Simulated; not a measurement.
**How many bands does the GW gap of HfSiO4 (Hafnon) need?**

Wanted: a G0W0 gap for HfSiO4 (Hafnon) that is converged in bands and cutoff, or an estimate of the limit.

Main program and level: unnamed code; G0W0 on PBE, plane waves, PAW; PAW set soft_1.

### 1. Set-up

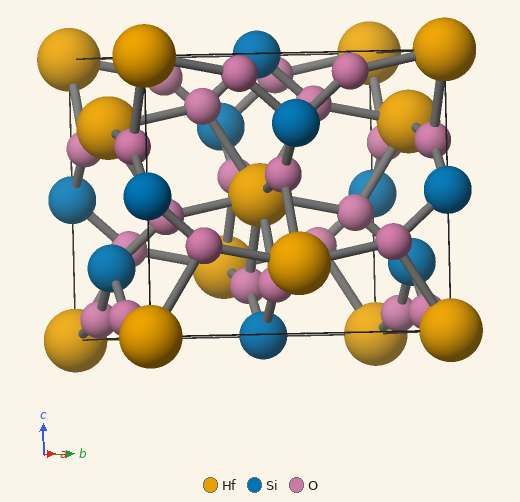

The cell as given, slightly off an axis (hafnium orange, silicon blue, oxygen pink). This picture shows the conventional cell, with its axes. Some periodic images of atoms are drawn too.

The cell and positions come from the Crystallography Open Database and are kept as given unless a step says otherwise. Spin-orbit coupling is left out unless a step names it.

### 2. 116 empty bands, screening to 54 eV

G0W0 replaces the xc potential by the self-energy, built once from these orbitals. Only a window of levels is corrected, while the sums run over the empty bands that the input names. This step takes PAW set soft_1 files.

File input.yaml:

```yaml
crystal:
  lattice:
    - [-3.28625, 3.28625, 2.9816]
    - [3.28625, -3.28625, 2.9816]
    - [3.28625, 3.28625, -2.9816]
  atoms:
    - { symbol: Hf, position: [0.75, 0.25, 0.5] }
    - { symbol: Hf, position: [0.0, 0.0, 0.0] }
    - { symbol: Si, position: [0.25, 0.75, 0.5] }
    - { symbol: Si, position: [0.5, 0.5, 0.0] }
    - { symbol: O, position: [0.1353, 0.3198, 0.8155] }
    - { symbol: O, position: [0.0698, 0.7543, 0.6845] }
    - { symbol: O, position: [0.5043, 0.3198, 0.1845] }
    - { symbol: O, position: [0.0698, 0.3853, 0.3155] }
    - { symbol: O, position: [0.6147, 0.9302, 0.6845] }
    - { symbol: O, position: [0.6802, 0.8647, 0.1845] }
    - { symbol: O, position: [0.2457, 0.9302, 0.3155] }
    - { symbol: O, position: [0.6802, 0.4957, 0.8155] }
kpoints:
  mp_grid: { grid: [4, 4, 4] }
hamiltonian:
  xc: pbe
  pseudopotentials: { kind: paw, paw: { folder: soft_1 } }
scf:
  occupations: { method: fixed }
gw:
  n_empty_bands: 116
  ecut_chi: 54
  qp_bands: [v4, c4]
  qp_kpoints: band_edges
  screening: { model: contour_deformation }
```

The run is started by

```
$ dft run input.yaml --threads 4 --pin off --max-ram 138240MiB --backend cuda --events-out ev --progress --plain --runs-dir out --devices 1 --max-vram 26GiB
```

Numbers of over 12 decimals in the logs are rounded to 6 here.

Log:

```text
GPUs: using 1 of 1 available (devices: 1).
Engine: dft, x86_64-unknown-linux-gnu
Pseudopotentials: kind: paw
Pseudopotential: Hf, paw, valence charge 26, recommended cutoff 420 eV (normal), soft_1/Hf.paw
Pseudopotential: Si, paw, valence charge 4, recommended cutoff 420 eV (normal), soft_1/Si.paw
Pseudopotential: O, paw, valence charge 6, recommended cutoff 420 eV (normal), soft_1/O.paw
Functional definition: PBE
  parameter kappa = 0.804
  parameter beta = 0.066725
  exchange = pbe_x(kappa = kappa, mu = beta*pi^2/3)
  correlation = pbe_c(beta = beta)
device memory: the entry about to start is reckoned to put 4.3 GiB on a device that reports 48.3 GiB free (of which the cap on the GPU budget leaves the run 26.0 GiB)
GPU FFT provider: cuFFT
GPU libraries: cuBLAS 13.8.2, cuFFT 12.4.0, cuSOLVER 12.3.4
Crystal: 12 atoms, lattice volume = 128.798 Å³
Basis set: ecut = 420 eV, 2513 PW (Γ)
Bands: 66, of which v1, the nominal top of the filled ones, is band 54 counted from 1 (53 counted from 0)
Symmetry: 16 space group operations
Space group: I41/amd (ITA 141), of the structure as read, at distance tolerance 5.1e-5 Å
k-points: 13 of 64
Non-local potential: Hf, projectors of the file, l = 0: 3, l = 1: 2, l = 2: 2, l = 3: 3
Non-local potential: Si, projectors of the file, l = 0: 2, l = 1: 2, l = 2: 1
Non-local potential: O, projectors of the file, l = 0: 2, l = 1: 2, l = 2: 1
PAW form: soft (Blöchl's): semilocal exchange-correlation on the pseudo side does not see the compensation charge
PAW one-centre angular grid: Hf, 590 points (default); XC on 64 Gauss nodes
PAW one-centre angular grid: Si, 110 points (default); XC on 64 Gauss nodes
PAW one-centre angular grid: O, 110 points (default); XC on 64 Gauss nodes
Initial density: superposition of atomic densities (chi_scale 0.1, normalization cell, long waves kept (reshape's long-wave potential 0.03 eV rms))
Initial wavefunctions: pseudopotential atomic-orbital guess
GPU buffer pool allocated for 64000 grid points (all kernels)
GPU transforms: local potential and band sums: pruned to the plane-wave sphere, on 40×40×40
Functional: x = pbe(κ = 0.804, μ = 0.219515), c = pbe(β = 0.066725)
SCF iter   1: F=—  HF=-37280.946679 eV  |F-HF|=—  |Δ(HF+E_count)|=         —  Δρ=1.11e-1  dr2=2.33e1  ethr=3.10e-3  ⟨swp⟩=5.0  Hψ=3021  notcnv=0  defer=119
preconditioner: auto → Resta (q_TF=auto, 2.649 Å⁻¹)  ε∞=4.8  [insulator: Δε(μ)=3.444 eV  Ē_g=16.031 eV  n_scr=42 (ndim 8)  ℏωp=31.4 eV  f_vac=0.000  ε∞_Penn≈4.8]
SCF iter   2: F=—  HF=-37274.931844 eV  |F-HF|=—  |Δ(HF+E_count)|=    6.01e0  Δρ=5.10e-2  dr2=4.51e0  ethr=3.10e-3  ⟨swp⟩=3.0  Hψ=1817  notcnv=0  defer=123
SCF iter   3: F=—  HF=-37273.696013 eV  |F-HF|=—  |Δ(HF+E_count)|=    1.24e0  Δρ=2.44e-2  dr2=6.97e-1  ethr=3.10e-3  ⟨swp⟩=2.5  Hψ=1447  notcnv=0  defer=119
SCF iter   4: F=—  HF=-37273.314254 eV  |F-HF|=—  |Δ(HF+E_count)|=   3.82e-1  Δρ=1.07e-2  dr2=9.70e-2  ethr=6.46e-4  ⟨swp⟩=2.9  Hψ=1648  notcnv=0  defer=123
SCF iter   5: F=—  HF=-37273.373200 eV  |F-HF|=—  |Δ(HF+E_count)|=   5.89e-2  Δρ=2.68e-3  dr2=1.02e-2  ethr=8.98e-5  ⟨swp⟩=2.0  Hψ=1651  notcnv=0  defer=130
SCF iter   6: F=—  HF=-37273.374869 eV  |F-HF|=—  |Δ(HF+E_count)|=   1.67e-3  Δρ=1.72e-3  dr2=2.32e-3  ethr=9.40e-6  ⟨swp⟩=2.2  Hψ=1463  notcnv=0  defer=130
SCF iter   7: F=—  HF=-37273.374455 eV  |F-HF|=—  |Δ(HF+E_count)|=   4.13e-4  Δρ=5.80e-4  dr2=4.53e-4  ethr=2.15e-6  ⟨swp⟩=2.0  Hψ=1501  notcnv=0  defer=130
SCF iter   8: F=—  HF=-37273.374933 eV  |F-HF|=—  |Δ(HF+E_count)|=   4.78e-4  Δρ=9.31e-5  dr2=1.17e-5  ethr=4.20e-7  ⟨swp⟩=2.0  Hψ=1506  notcnv=0  defer=116
SCF iter   9: F=—  HF=-37273.374948 eV  |F-HF|=—  |Δ(HF+E_count)|=   1.47e-5  Δρ=3.42e-5  dr2=1.51e-6  ethr=1.09e-8  ⟨swp⟩=2.0  Hψ=1534  notcnv=0  defer=65
SCF iter  10: F=-37273.374948 eV  HF=-37273.374948 eV  |F-HF|=8.11e-9  |Δ(HF+E_count)|=   5.87e-8  Δρ=3.50e-6  dr2=1.76e-8  ethr=9.26e-11  ⟨swp⟩=10.5  Hψ=4191  notcnv=0
SCF 1 converged in 10 iterations: F = -37273.374948 eV  dr2 = 1.76e-8
  greatest PAW one-centre occupation: 0.999 electrons in one spin orbital (limit 2), on the Hf atom at site 1 (counted from 0), in its partial waves of l = 0
device memory: the entry about to start is reckoned to put 5.5 GiB (of the 5.6 GiB reckoned in all, the device holds 0.1 GiB already) on a device that reports 48.2 GiB free (of which the cap on the GPU budget leaves the run 26.0 GiB)
NSCF: frozen V_eff on 13 k-points
the band table was solved once the SCF had ended and its energy, with any forces and stress, was formed, with the checks that follow a solve (3393 applications of the Hamiltonian). They found nothing against the state; the energy, forces and stress were not computed again (output.eigenvalues in the input reference)
device memory: the entry about to start is reckoned to put 5.3 GiB on a device that reports 48.3 GiB free (of which the cap on the GPU budget leaves the run 26.0 GiB)
NSCF: frozen V_eff on 13 k-points
G₀W₀ screening: q 1/13
[... further progress lines ...]
device memory: the entry about to start is reckoned to put 1.0 GiB on a device that reports 47.4 GiB free (of which the cap on the GPU budget leaves the run 26.0 GiB)
NSCF: frozen V_eff on 1 k-points
SCF converged after 10 iterations
Free energy (F): -37273.374948 eV
Harris-Foulkes:  -37273.374948 eV  (|F-HF|=8.11e-9)
Internal energy: -37273.374948 eV  (E = F + TS)
E sigma→0 (E₀):  -37273.374948 eV
Fermi energy:    9.442400 eV
--- Per-component energies (eV) ---
  E_band       = -274.576571
  E_kinetic    = 2265.707639
  E_local      = -18426.299312  (includes V_loc(G=0)·N_el)
  E_nonlocal   = 593.294804
  E_hartree    = 8558.108426
  E_xc         = -1223.114673
  E_vxc        = -1342.095228  (∫ρ·V_xc dr)
  E_paw        = -17729.666712  (= ΣΔE_a)
  E_vpaw       = -481.397773  (= ΣTr[D̂ρ^β])
  E_aug_tail   = 0.006530  (compensation charges beyond the density's cutoff)
  E_ewald      = -11311.411650
  E_smearing   = -0.000000  (= −TS)
  E_closure    = -0.000000  (closes the sum)
  Σ components = -37273.374948   (vs F -37273.374948, Δ=0.00e0)
--- Band table (eV; the first three rows and the last of 13) ---
  k-point 0: bands = [... 50 lower, 8.8815, 8.8815, 8.8968, 9.4424, 15.2888, 15.5598, 15.7007, 15.7424, ... 8 higher]
  k-point 1: bands = [... 50 lower, 8.6097, 8.7360, 8.8812, 9.2003, 15.0981, 15.1530, 15.6623, 15.7288, ... 8 higher]
  k-point 2: bands = [... 50 lower, 8.5345, 8.5345, 8.8578, 8.8578, 14.9145, 14.9145, 16.0285, 16.0285, ... 8 higher]
  k-point 12: bands = [... 50 lower, 8.3619, 8.3619, 8.5819, 8.5819, 15.7490, 15.7490, 16.1382, 16.1382, ... 8 higher]
--- G₀W₀: contour deformation, 5 samples at zero and on the imaginary axis and 2 off it, 64 q-points, 116 empty bands' worth ---
  eigenvalues of the whole cell's RPA ε∞ on this k-mesh (on a slab, of 1 + 4πα/V) = 3.7459, 3.7459, 3.9669; static W/v taken at q = 0 is 0.261845
  bands read: the sum over 170 bands ends inside a degenerate multiplet in 1 slot, whose members it reads at an even weight; the widest, k=0: bands 170 to 171 (counted from 1) at 1/2 each
  gw.qp_kpoints: band_edges: 12 of 13 stored k-points solved, in 1 pass; an edge of the gap read off the rows below is read off those points alone
    valence top: of the k-points left out ik 12 came nearest to being solved in a further pass, in band 54 (counted from 1, as in the quasiparticle table): it holds the edge there only if its correction is more favourable than any solved in that band by at least 0.796 eV; those differ by 0.168 eV
    conduction bottom: of the k-points left out ik 12 came nearest to being solved in a further pass, in band 57 (counted from 1, as in the quasiparticle table): it holds the edge there only if its correction is more favourable than any solved in that band by at least 0.804 eV; those differ by 0.691 eV
    ik  band        ε_KS         Σx   Σc(E_QP)       V_xc       Z   E_QP_lin       E_QP  E_QP is
     0    51      8.8815   -26.9861     4.8695   -21.5041  0.7929     8.2653     8.2690  root
     0    52      8.8815   -26.9861     4.8695   -21.5041  0.7929     8.2653     8.2690  root
     0    53      8.8968   -26.3592     5.0817   -20.5255  0.7842     8.1386     8.1449  root
     0    54      9.4424   -26.6162     5.0202   -20.9482  0.7875     8.7903     8.7946  root
     0    55     15.2888   -11.9095    -4.5943   -18.1549  0.8201    16.9685    16.9400  root
     0    56     15.5598   -12.2088    -4.3081   -18.1749  0.8187    17.2458    17.2177  root
     0    57     15.7007    -9.2791    -3.9790   -14.3323  0.8451    16.7827    16.7749  root
     0    58     15.7424   -12.6111    -4.3951   -18.6868  0.8266    17.4494    17.4229  root
     1    51      8.6097   -25.9743     4.8627   -20.4001  0.7874     7.8928     7.8982  root
     1    52      8.7360   -26.6458     4.8306   -21.1918  0.7916     8.1088     8.1126  root
     1    53      8.8812   -26.4360     5.0019   -20.7068  0.7863     8.1483     8.1539  root
     1    54      9.2003   -26.3665     5.0163   -20.6494  0.7867     8.4944     8.4996  root
     1    55     15.0981   -11.5275    -4.4687   -17.5820  0.8245    16.7085    16.6840  root
     1    56     15.1530   -11.1943    -4.2306   -16.9507  0.8268    16.7000    16.6787  root
     1    57     15.6623   -12.1503    -4.2844   -18.0468  0.8300    17.2974    17.2744  root
     1    58     15.7288   -12.0932    -4.3830   -18.1087  0.8290    17.3856    17.3613  root
     2    51      8.5345   -25.9914     4.9702   -20.2590  0.7855     7.7660     7.7724  root
     2    52      8.5345   -25.9914     4.9702   -20.2590  0.7855     7.7660     7.7724  root
     2    53      8.8578   -26.2220     5.0004   -20.4703  0.7859     8.1004     8.1065  root
     2    54      8.8578   -26.2220     5.0004   -20.4703  0.7859     8.1004     8.1065  root
     2    55     14.9145   -10.9846    -4.2714   -16.7501  0.8290    16.4284    16.4085  root
     2    56     14.9145   -10.9846    -4.2714   -16.7501  0.8290    16.4284    16.4085  root
     2    57     16.0285   -11.7020    -4.3685   -17.6779  0.8290    17.6598    17.6359  root
     2    58     16.0285   -11.7020    -4.3685   -17.6779  0.8290    17.6598    17.6359  root
[...]
11    51      8.3700   -26.0791     4.9238   -20.4071  0.7867     7.6157     7.6217  root
    11    52      8.3700   -26.0791     4.9238   -20.4071  0.7867     7.6157     7.6217  root
    11    53      8.6994   -26.2719     4.9344   -20.6064  0.7871     7.9626     7.9683  root
    11    54      8.6994   -26.2719     4.9344   -20.6064  0.7871     7.9626     7.9683  root
    11    55     15.3171   -11.9958    -4.2409   -17.8378  0.8224    16.9428    16.9182  root
    11    56     15.3171   -11.9958    -4.2409   -17.8378  0.8224    16.9428    16.9182  root
    11    57     16.1319   -12.3724    -4.4800   -18.5535  0.8247    17.8614    17.8330  root
    11    58     16.1319   -12.3724    -4.4800   -18.5535  0.8247    17.8614    17.8330  root
```

Run time: 14 s. Hardware: 1 × NVIDIA H100 80GB HBM3 (shared by 3 runs) with 4 threads of AMD EPYC 7R13 (Zen 3), shared host; peak memory 1.2 GiB.

In the SCF lines HF is the Harris–Foulkes energy and dr2 the Hartree energy of the density residual, in eV; the loop may stop once dr2 is under the threshold and the program's other checks hold. Hψ counts applications of the Hamiltonian.

Numbers from this step:

| Property | Result |
| --- | --- |
| bands summed | 170 |
| RPA ε∞ on this mesh (eigenvalues) | 3.746, 3.746, 3.967 |
| plane waves in the screening matrix | 119 |
| q-points in the mesh | 64 |
| G0W0 gap on the mesh | 7.614 eV |
| k of the valence top | 0, 0, 0 |
| k of the conduction bottom | 0, 0, -0.5 |
| starting gap on the mesh | 5.472 eV |
| Z at the valence top | 0.7875 |
| Z at the conduction bottom | 0.8290 |
| least direct G0W0 gap on the computed points | 7.980 eV |

The gap on the mesh goes from 5.47 eV to 7.61 eV, a correction of +2.14 eV. Between the two edge states, bare exchange in place of the xc potential would open the gap by 11.43 eV, and correlation takes back 9.29 eV.

### 3. 328 empty bands, screening to 108 eV

Another rung: the empty bands reach about as high as the screening cutoff, so the two stay in balance.

input.yaml: that of step 2 with these lines changed.

```diff
@@ -26,4 +26,4 @@
 gw:
-  n_empty_bands: 116
-  ecut_chi: 54
+  n_empty_bands: 328
+  ecut_chi: 108
   qp_bands: [v4, c4]
```

Log:

```text
GPUs: using 1 of 1 available (devices: 1).
[...]
GPU FFT provider: cuFFT
GPU libraries: cuBLAS 13.8.2, cuFFT 12.4.0, cuSOLVER 12.3.4
Crystal: 12 atoms, lattice volume = 128.798 Å³
Basis set: ecut = 420 eV, 2513 PW (Γ)
Bands: 66, of which v1, the nominal top of the filled ones, is band 54 counted from 1 (53 counted from 0)
Symmetry: 16 space group operations
[...]
k-points: 13 of 64
[...]
GPU buffer pool allocated for 64000 grid points (all kernels)
[...]
SCF iter   1: F=—  HF=-37280.946679 eV  |F-HF|=—  |Δ(HF+E_count)|=         —  Δρ=1.11e-1  dr2=2.33e1  ethr=3.10e-3  ⟨swp⟩=5.0  Hψ=3021  notcnv=0  defer=119
[...]
SCF iter  10: F=-37273.374948 eV  HF=-37273.374948 eV  |F-HF|=8.11e-9  |Δ(HF+E_count)|=   5.87e-8  Δρ=3.50e-6  dr2=1.76e-8  ethr=9.26e-11  ⟨swp⟩=10.5  Hψ=4191  notcnv=0
SCF 1 converged in 10 iterations: F = -37273.374948 eV  dr2 = 1.76e-8
[...]
NSCF: frozen V_eff on 13 k-points
[...]
G₀W₀ screening: q 1/13
[... further progress lines ...]
[...]
SCF converged after 10 iterations
Free energy (F): -37273.374948 eV
[...]
Internal energy: -37273.374948 eV  (E = F + TS)
E sigma→0 (E₀):  -37273.374948 eV
Fermi energy:    9.442400 eV
[...]
--- Band table (eV; the first three rows and the last of 13) ---
  k-point 0: bands = [... 50 lower, 8.8815, 8.8815, 8.8968, 9.4424, 15.2888, 15.5598, 15.7007, 15.7424, ... 8 higher]
  k-point 1: bands = [... 50 lower, 8.6097, 8.7360, 8.8812, 9.2003, 15.0981, 15.1530, 15.6623, 15.7288, ... 8 higher]
  k-point 2: bands = [... 50 lower, 8.5345, 8.5345, 8.8578, 8.8578, 14.9145, 14.9145, 16.0285, 16.0285, ... 8 higher]
  k-point 12: bands = [... 50 lower, 8.3619, 8.3619, 8.5819, 8.5819, 15.7490, 15.7490, 16.1382, 16.1382, ... 8 higher]
[...]
0    51      8.8815   -26.9861     4.5981   -21.5041  0.7857     7.9901     7.9976  root
     0    52      8.8815   -26.9861     4.5981   -21.5041  0.7857     7.9901     7.9976  root
     0    53      8.8968   -26.3592     4.8645   -20.5255  0.7761     7.9172     7.9277  root
     0    54      9.4424   -26.6162     4.7828   -20.9482  0.7789     8.5491     8.5572  root
     0    55     15.2888   -11.9095    -5.0097   -18.1549  0.8140    16.5402    16.5245  root
     0    56     15.5598   -12.2088    -4.7131   -18.1749  0.8120    16.8286    16.8128  root
     0    57     15.7007    -9.2791    -4.1352   -14.3323  0.8400    16.6242    16.6187  root
     0    58     15.7424   -12.6111    -4.7972   -18.6868  0.8203    17.0357    17.0209  root
[...]
11    55     15.3171   -11.9958    -4.6359   -17.8378  0.8160    16.5368    16.5231  root
    11    56     15.3171   -11.9958    -4.6359   -17.8378  0.8160    16.5368    16.5231  root
    11    57     16.1319   -12.3724    -4.8867   -18.5535  0.8185    17.4422    17.4263  root
    11    58     16.1319   -12.3724    -4.8867   -18.5535  0.8185    17.4422    17.4263  root
```

Run time: 27 s. Hardware: 1 × NVIDIA H100 80GB HBM3 (shared by 3 runs) with 4 threads; peak memory 1.6 GiB; 46 s of CPU time.

Numbers from this step:

```yaml
bands_summed: 382
rpa_eps_infinity_on_this_mesh_eigenvalues: 3.697, 3.697, 3.904
plane_waves_in_the_screening_matrix: 345
q_points_in_the_mesh: 64
g0w0_gap_on_the_mesh: 7.472 eV
k_of_the_valence_top: 0, 0, 0
k_of_the_conduction_bottom: 0, 0, -0.5
starting_gap_on_the_mesh: 5.472 eV
z_at_the_valence_top: 0.7789
z_at_the_conduction_bottom: 0.8236
least_direct_g0w0_gap_on_the_computed_points: 7.966 eV
```

Against the run with 4×4×4 mesh, 116 empty bands, screening to 54 eV, PAW set soft_1 files, the gap moves by −0.14 eV.

### 4. 706 empty bands, screening to 180 eV

input.yaml: that of step 3 with these lines changed.

```diff
@@ -26,4 +26,4 @@
 gw:
-  n_empty_bands: 328
-  ecut_chi: 108
+  n_empty_bands: 706
+  ecut_chi: 180.0
   qp_bands: [v4, c4]
```

Log:

```text
GPUs: using 1 of 1 available (devices: 1).
[...]
GPU FFT provider: cuFFT
GPU libraries: cuBLAS 13.8.2, cuFFT 12.4.0, cuSOLVER 12.3.4
Crystal: 12 atoms, lattice volume = 128.798 Å³
Basis set: ecut = 420 eV, 2513 PW (Γ)
Bands: 66, of which v1, the nominal top of the filled ones, is band 54 counted from 1 (53 counted from 0)
Symmetry: 16 space group operations
[...]
k-points: 13 of 64
[...]
0    58     15.7424   -12.6111    -4.9880   -18.6868  0.8187    16.8406    16.8300  root
[...]
11    55     15.3171   -11.9958    -4.8174   -17.8378  0.8144    16.3514    16.3416  root
    11    56     15.3171   -11.9958    -4.8174   -17.8378  0.8144    16.3514    16.3416  root
    11    57     16.1319   -12.3724    -5.0774   -18.5535  0.8169    17.2470    17.2356  root
    11    58     16.1319   -12.3724    -5.0774   -18.5535  0.8169    17.2470    17.2356  root
[key lines of the parts left out:]
SCF converged after 10 iterations
Free energy (F): -37273.374948 eV
Fermi energy:    9.442400 eV
```

The job ended after 50 s (1 × NVIDIA H100 80GB HBM3 (shared by 3 runs) with 4 threads; peak memory 2.7 GiB).

Numbers from this step:

```
bands summed                                 : 760
RPA ε∞ on this mesh (eigenvalues)            : 3.681, 3.681, 3.883
plane waves in the screening matrix          : 679
G0W0 gap on the mesh                         : 7.555 eV
k of the valence top                         : 0, 0, 0
k of the conduction bottom                   : 0, 0, -0.5
starting gap on the mesh                     : 5.472 eV
least direct G0W0 gap on the computed points : 8.033 eV
```

Against the run with 4×4×4 mesh, 328 empty bands, screening to 108 eV, PAW set soft_1 files, the gap moves by +0.08 eV.

(Continued in part 2 of 2.)

[Paths, hosts, dates, memory and timing lines, banners, echoed tables and standing remarks are left out of the program output.]

[Logs are printed without paths, hosts, clocks, repeated set-up lines and the standing remarks that a program may print on its own settings, such as how far it seeks lower states.]

[Runs of the session that timed out or met a known fault of the program may be left out.]

[Cells called generated may have been cut or substituted from an entry of the Crystallography Open Database or the Materials Project.]

[Hosts, paths, dates, database ids (printed as entryN), source tags and the programs' standing remarks are cut or masked in the printed files.]
